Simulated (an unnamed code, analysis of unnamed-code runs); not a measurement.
# Where V_H (site 1) puts its levels in the gap of BeH2 (Ibam)

Charge states of V_H (site 1) in BeH2 (Ibam), set against the band edges. Model: a cell of 72 host atoms with 1 H taken out.

Main program and level: unnamed code; place-levels on LDA runs: charge-transition levels and formation energies with image-charge correction and potential alignment at the atomic sites.

## (1) Set-up

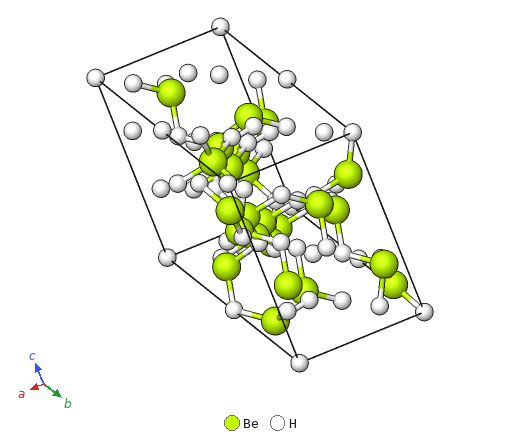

The starting structure, seen slightly off an axis (beryllium green, hydrogen white). Bonds to atoms that aren't drawn are left out. Some periodic images of atoms are drawn too.

The cell holds 71 atoms: 24 Be and 47 H. Its edges and angles: a = 11.393 Å, b = 8.400 Å, c = 9.480 Å, α = 78.9°, β = 46.3°, γ = 54.7°. It derives from BeH2 (space group Ibam). Nearest the centre at fractional (0.749, 0.406, 0.341): Be12 at 1.42 Å, Be4 at 1.43 Å, H32 at 2.10 Å, H39 at 2.30 Å, H52 at 2.31 Å, H48 at 2.37 Å, H68 at 2.40 Å, H46 at 2.43 Å.

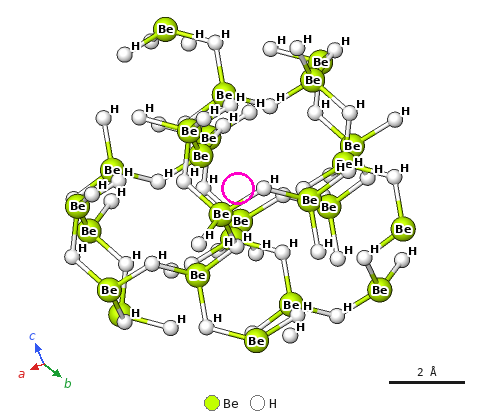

The atoms within 5 Å of the centre. A ring marks the centre wherever it is empty. Bonds to atoms that aren't drawn are left out.

The host's dielectric constants go in as inputs: (3.63, 3.74, 3.59) for the electrons alone, (4.37, 5.16, 5.26) with the ions, from a response run on this crystal (DFPT, PBEsol) at that run's own cell.

The cell's shortest repeat is 7.8 Å.

## (2) The runs of each charge state

A transition level is the Fermi level at which two charge states cost the same, so each charge needs its own total energy, at its own relaxed structure.

Each atom starts 0.03 Å or so off its site in a random direction. Forces are taken at the zone centre alone. The cell holds 1 electron fewer than the neutral one, with a uniform background that keeps it neutral on the whole.

The sampling was tested on the host first: at the k-points planned (1x1x1 Gamma-centred) its energy lies 0.019 eV an atom from the dense-mesh value, under the bound of 0.02 eV set for this test; that bounds the host's error, not the defect's.

One state's input; the others differ in charge, spin, start and seed, and in occupations where the table says so.

Input file qp1.relax_smeared/input.yaml:

```yaml
crystal:
  lattice:
    - [0.0, 8.63441425, 7.43257972]
    - [3.91412781, 0.0, 7.43257972]
    - [3.91412781, 8.63441425, 0.0]
  atoms:
    - { symbol: Be, position: [0.125, 0.625, 0.375] }
    - { symbol: Be, position: [0.375, 0.875, 0.625] }
    - { symbol: Be, position: [0.625, 0.125, 0.875] }
[... 1 atom line left out ...]
    - { symbol: Be, position: [0.125, 0.625, 0.875] }
[... 2 atom lines left out ...]
    - { symbol: Be, position: [0.875, 0.375, 0.625] }
[... 4 atom lines left out ...]
    - { symbol: Be, position: [0.14445649, 0.35554351, 0.02367958] }
    - { symbol: Be, position: [0.39445649, 0.60554351, 0.27367958] }
[... 5 atom lines left out ...]
    - { symbol: Be, position: [0.85554351, 0.64445649, 0.97632042] }
[... 3 atom lines left out ...]
    - { symbol: Be, position: [0.97632042, 0.52367958, 0.35554351] }
    - { symbol: H, position: [0.15915181, 0.99563702, 0.25128325] }
[... 7 atom lines left out ...]
    - { symbol: H, position: [0.25128325, 0.59392792, 0.65915181] }
[... 3 atom lines left out ...]
    - { symbol: H, position: [0.09392792, 0.75128325, 0.99563702] }
[... 2 atom lines left out ...]
    - { symbol: H, position: [0.84392792, 0.50128325, 0.74563702] }
[... 4 atom lines left out ...]
    - { symbol: H, position: [0.21094124, 0.28905876, 0.46713483] }
[... 1 atom line left out ...]
    - { symbol: H, position: [0.71094124, 0.78905876, 0.96713483] }
[... 1 atom line left out ...]
    - { symbol: H, position: [0.03286517, 0.46713483, 0.78905876] }
[... 3 atom lines left out ...]
    - { symbol: H, position: [0.03905876, 0.96094124, 0.78286517] }
[... 2 atom lines left out ...]
    - { symbol: H, position: [0.78905876, 0.71094124, 0.53286517] }
[... 2 atom lines left out ...]
    - { symbol: H, position: [0.65607208, -0.00128325, 0.75436298] }
[... 1 atom line left out ...]
    - { symbol: H, position: [-0.00128325, 0.65607208, 0.59084819] }
[... 7 atom lines left out ...]
    - { symbol: H, position: [0.09084819, 0.25436298, -0.00128325] }
[... 1 atom line left out ...]
    - { symbol: H, position: [0.59084819, 0.75436298, 0.49871675] }
    - { symbol: H, position: [0.84084819, 0.00436298, 0.74871675] }
  supercell: [1, 1, 1]
  defects: [{ vacancy: 63 }]
total_charge: 1
basis:
  ecutwfc: 420
  xc_grid: 2
hamiltonian:
  xc: lda
kpoints:
  mp_grid: { grid: [1, 1, 1] }
scf:
  occupations: { method: fermi_dirac, width: 0.01 }
  max_iter: 100
output:
  forces: true
  charged_corrections: { epsilon: [3.63, 3.74, 3.59], static_epsilon: [4.37, 5.16, 5.26] }
relax:
  f_tol: 0.01
  max_steps: 80
  random_displacement: { amplitude: 0.03, seed: 7 }
checkpoint:
  write: "../qp1.relax_smeared.run"
  compress: false
  write_wavefunctions: true
  write_every: 100000
```

Started as:

```console
$ dft run input.yaml --threads 4 --pin off --max-ram 7536MiB --backend cpu --events-out ev --progress --plain --runs-dir out
```

The run of this state that the levels use, under LDA:

Input file qp1.point/input.yaml:

```yaml
crystal:
  checkpoint: "../qp1.relax_smeared.run"
  host: checkpoint
total_charge: 1
basis:
  ecutwfc: 420
  xc_grid: 2
hamiltonian:
  xc: lda
kpoints:
  mp_grid: { grid: [1, 1, 1] }
scf:
  occupations: { method: fermi_dirac, width: 0.01 }
  max_iter: 100
output:
  forces: true
  eigenvalues: true
  charged_corrections:
    epsilon: [3.63, 3.74, 3.59]
    static_epsilon: [4.37, 5.16, 5.26]
    defect_position: [0.748717, 0.406072, 0.340848]
  eigenstates: { localisation: true }
  populations: true
  band_densities: [{ bands: [v1, v1] }, { bands: [c1, c1] }]
  write_density: true
  write_potential: true
  volumetric_format: npy
checkpoint:
  write: "../qp1.point.run"
  compress: false
  write_wavefunctions: false
  write_every: 100000
```

Relaxations under LDA at the zone centre alone; times on 4 threads of Intel Xeon Platinum 8488C (Sapphire Rapids), shared host:

| charge | moment (μB) | occupations | outcome | steps | largest displacement against the far atoms (Å) | time |
| --- | --- | --- | --- | --- | --- | --- |
| +1 | 0 | fermi-dirac | converged | 14 | 0.92 | 13 s |
| 0 | 1 | fermi-dirac | converged | 5 | 0.29 | 8.9 s |

Single points under LDA at the zone centre alone; times on 4 threads of Intel Xeon Platinum 8488C (Sapphire Rapids), shared host:

| charge | moment (μB) | occupations | outcome | time |
| --- | --- | --- | --- | --- |
| +1 | 0 | fermi-dirac | converged | 1.6 s |
| 0 | 1 | fermi-dirac | converged | 6.9 s |

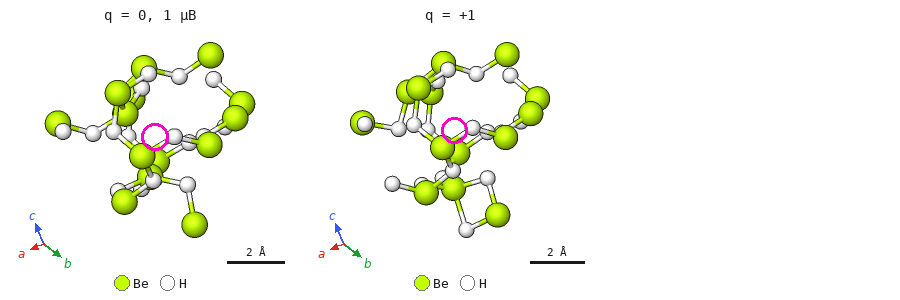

The structures near the centre after relaxation with LDA, by charge. A ring marks the centre wherever it is empty.

Distances (Å) from the ideal centre to the nearest atoms after relaxation with LDA:

| charge | moment (μB) | 1. | 2. | 3. | 4. | 5. | 6. |
| --- | --- | --- | --- | --- | --- | --- | --- |
| 0 | 1 | Be 1.44 | Be 1.49 | H 2.05 | H 2.11 | H 2.31 | H 2.33 |
| +1 | 0 | H 2.16 | H 2.20 | Be 2.22 | Be 2.31 | H 2.32 | H 2.32 |

## (3) place-levels, LDA

A charged cell interacts with its images and the background, and its potential has another zero than the host's. place-levels removes the first by a point-charge model, screened by the static dielectric constant since the ions have relaxed around the charge, and the second by comparing potentials at atoms far from the defect.

The host is a run of the defect-free crystal in the same cutoffs, grids and k-points, so that basis and sampling errors cancel in part in the differences. Its band edges come from a run of the primitive cell that searches the zone for them. Chemical potentials are energies per atom of H (H2 molecule), run with the same functional and cutoff.

Input file levels.point.yaml:

```yaml
host:
  run: host.point.run
  levels_from: { run: edges.point.run }
states: [qp1.point.run, q0_M1.point.run]
geometry_from:
  qp1.point.run: qp1.relax_smeared.run
  q0_M1.point.run: q0_M1.relax_smeared.run
  host.point.run: host.relax.run
chemical_potentials:
  H:
    energy: -15.478237
    dataset: "<sha256 of the dataset>"
epsilon: [3.63, 3.74, 3.59]
static_epsilon: [4.37, 5.16, 5.26]
vertical:
  - { from: qp1.point.run, to: qp1.point_neutral.run }
```

Started as:

```console
$ dft place-levels levels.point.yaml -- --threads 4 --pin off --max-ram 7536MiB
```

The program printed:

```text
[... repeated set-up lines and file paths are left out, and long positions are rounded to six places ...]
(+1/0) 3.342 eV above the valence edge, 1.509 eV under the conduction edge
formation energy of charge +1: -1.337 eV with the Fermi level at the valence edge
formation energy of charge 0: +2.005 eV with the Fermi level at the valence edge
vertical +1 to 0: no energy, since no alignment is typed
  the change from vertical[0].from (qp1.point.run) to vertical[0].to (qp1.point_neutral.run): by its potential at epsilon [3.63, 3.74, 3.59] it stands at 0.879 0.380 0.278, with an rms radius of about 3.0 Å (1.5 2.0 1.7 Å across the planes of the cell's [...]
  edges by lda of host.levels_from (edges.point.run), its mesh sampled to repeats of 31.31 Å (the valence edge +0.024 eV and the conduction edge -0.007 eV from those of the host's own run), gap 4.851 eV; the host is sampled to repeats of 7.83 Å
  the defect's cells are sampled to repeats of 7.83 Å, like sampling
  charge +1: -2854.7940 eV with its correction of +0.223 eV, at epsilon [4.37, 5.16, 5.26], aligned at sites: -0.3046 eV, mean over 9 atomic sites at or beyond 3.91 Å from the defect at [0.7487, 0.4061, 0.3408], with +0.000000 for the charge's moments and [...]
  charge 0: +0.000 eV for its dipole among its images, +0.006 omitted
  of states[0] (qp1.point.run): it parts from the run at its places by a charge that spreads by about 2 Å along one vector (1.1 Å or more is wide), by its potential at epsilon [3.63, 3.74, 3.59], taken for that of held ions (one typed too small widens it), [...]
  of states[1] (q0_M1.point.run): its only k-point is the zone centre, where a defect's energies can be off by tenths of an eV or more: see "From the zone centre to a mesh" in the quickstart; [...]
  of vertical[0].from (qp1.point.run): its only k-point is the zone centre, where a defect's energies can be off by tenths of an eV or more: see "From the zone centre to a mesh" in the quickstart; [...]
  vertical[0].to (qp1.point_neutral.run): levels filled in part (TS 0.004 eV): its energy is of no whole electron's
  of vertical[0].to (qp1.point_neutral.run): its only k-point is the zone centre, where a defect's energies can be off by tenths of an eV or more: see "From the zone centre to a mesh" in the quickstart; [...]
```

The job ended after 0.19 s (4 threads of Intel Xeon Platinum 8488C (Sapphire Rapids), shared host).

Levels between the charges placed, in eV above the valence top:

|  | gap (eV) | (+1/0) |
| --- | --- | --- |
| LDA | 4.85 | 3.34 |

Corrections by state:

| charge | moment (μB) | image terms and alignment (eV) | band filling (eV) | ε used | over the lowest of its charge, as the program ranks them, band filling apart (eV) |
| --- | --- | --- | --- | --- | --- |
| +1 | 0.0 | 0.223 | - | principal values (4.37, 5.16, 5.26) | 0.000 |
| 0 | 1.0 | 0.000 | - | - | 0.000 |

The charged structures listed were also run neutral, and place-levels reads from each pair, by the potential or the spins, how wide the charge is by which they differ; that can be the carrier of either run.

| charge | rms radius (Å) | spread where it is widest against the cell (Å) | wide from (Å) | reading |
| --- | --- | --- | --- | --- |
| +1 | 3.0 | 1.98 | 1.11 | wide |

The neutral runs of these pairs need not share the spin of the lowest neutral state, and very wide values only mean spread over the cell.

From the program's caveats on the states, each cut to its opening words:

- charge +1: it parts from the run at its places by a charge that spreads by about 2 Å along one vector (1.1 Å or more is wide), by its potential at epsilon [3.63, 3.74, [...]
- charge +1, 0 (1 μB): its only k-point is the zone centre, where a defect's energies can be off by tenths of an eV or more
- charge +1: its alignment with the host at atomic sites is doubtful: the mean over the far sites moves by +0.3553 eV from their farther parts to their nearer, more than [...]
- charge +1: its alignment with the host at atomic sites is doubtful: the bonds of the host's hydrogens, which are not read, differ in the charged cell from the host's by [...]
- charge +1: the far atoms show a dipole or second moment of the defect's charge, for which the correction takes or leaves out 0.366 eV: further moments aren't read, and [...]
- charge +1: its displacements don't fall off away from the defect: farther atoms stand 0.066 Å off the host's places
- charge 0 (1 μB): its displacements don't fall off away from the defect: farther atoms stand 0.021 Å off the host's places

Chemical potentials of the elements' reference phases, run alike. Formation energies (elemental references), with the Fermi level at the valence top and at the conduction bottom (gap 4.85 eV):

| charge | at valence top (eV) | at conduction bottom (eV) | correction included (eV) |
| --- | --- | --- | --- |
| +1 | -1.34 | 3.51 | 0.22 |
| 0 | 2.00 | 2.00 | 0.00 |

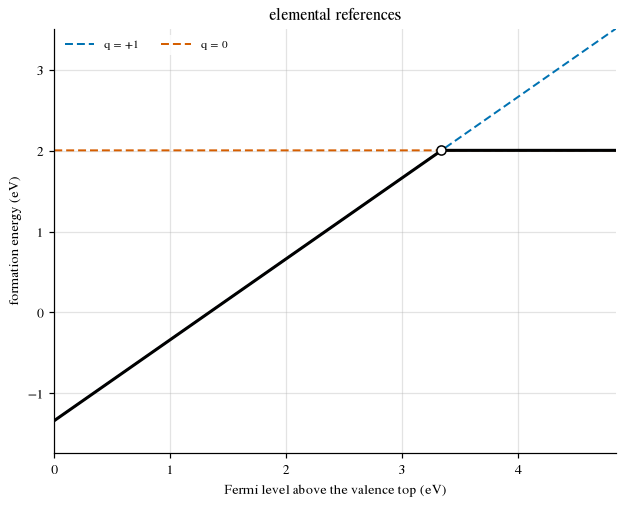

Formation energy against Fermi level; the thick line follows the lowest charge state and circles mark the transition levels.

## (4) Results

- gap of the host: 4.85 eV (LDA)
- level (plus 1/0): 3.34 eV above the valence top
- lowest of the charges placed, just above the valence top (0.02 eV): +1
- lowest of the charges placed, just below the conduction bottom (0.02 eV): 0
- lowest formation energy at mid-gap of the charges run, elemental references: 1.09 eV

Of the charges placed (0 and +1), the lowest changes at 3.34 eV (+1/0) above the valence top, in a gap of 4.85 eV. Charges above +1 and below 0 were not placed, so these runs say nothing of levels that involve them. States placed: +1 at 0 μB; 0 at 1 μB. Other spin states or structures, where not listed, weren't placed. The program doubts the alignment of potentials for at least one state, a sign that the cell is small. Keep in mind: sampling at the zone centre alone can move energies of charged and open-shell states by tenths of an eV or more in cells of this size; the images are only 7.8 Å apart; LDA makes the gap too small and tends to spread out bound carriers.

[Logs are printed without paths, hosts, clocks, repeated set-up lines and the standing remarks that a program may print on its own settings, such as how far it seeks lower states.]

[Hosts, paths, dates, database ids (printed as entryN), source tags and the programs' standing remarks are cut or masked in the printed files.]

[Where a table of states has a column of steps, it counts the stored structures, which are thinned; the runs took as many ionic steps or more.]

[A defect's name tells the site on which it was built; relaxed atoms can leave that site.]

[For some hosts the program warned that the k-mesh of the response run may be too coarse for force constants and the static dielectric constant; such warnings are not shown here.]
